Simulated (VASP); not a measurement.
# Bi₂Te₃: electron bands by LDA, PBEsol and PBE

Tellurobismuthite (Bi₂Te₃) in the trigonal space group R3̄m; a = 4.386 Å and c = 30.497 Å. The same cell and path were run with LDA, PBEsol and PBE in VASP. Each set has its zero at its own valence-band top.

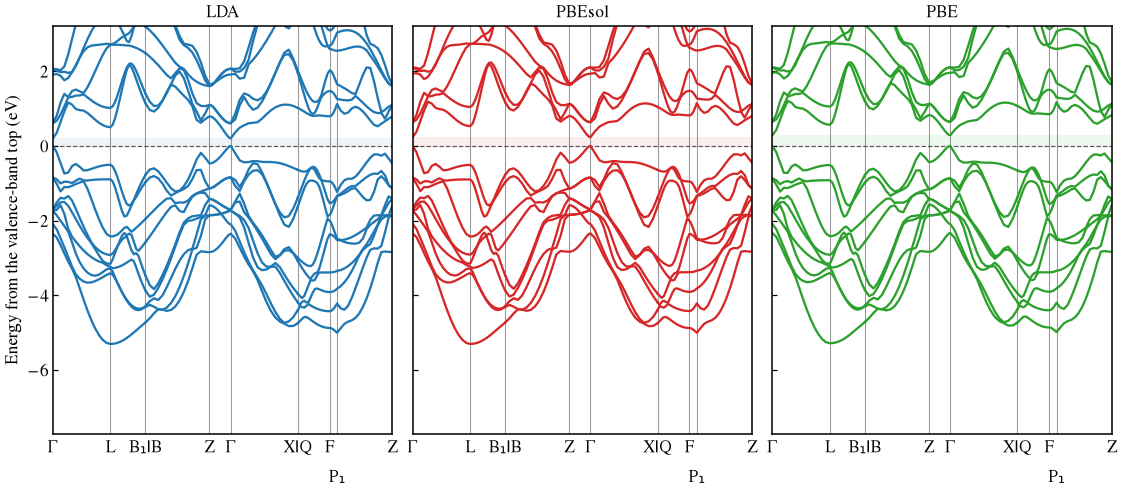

| functional | gap on the path (eV) | smallest vertical gap (eV) | valence top | conduction bottom |
| --- | --- | --- | --- | --- |
| LDA | 0.20 | 0.20 | Γ | Γ |
| PBEsol | 0.23 | 0.23 | Γ | Γ |
| PBE | 0.29 | 0.29 | Γ | Γ |

PBE gives the widest gap on this path, 0.29 eV, and LDA the narrowest, 0.20 eV: 0.09 eV apart. Both band edges stay at the same points. The run leaves out spin–orbit coupling, which for Bi and Te splits and shifts bands noticeably.

Unless a measurement is named, the values are calculated.

Wall times of the underlying runs (VASP, SCF and bands, Bi2Te3, 5 atoms, k-mesh 4×4×4, cutoff 400 eV), all on 8 MPI ranks of AMD EPYC 7R43 (Zen 3), shared host:

| level | wall time |
| --- | --- |
| LDA | 7 min |
| PBEsol | 7.1 min |
| PBE | 7.3 min |
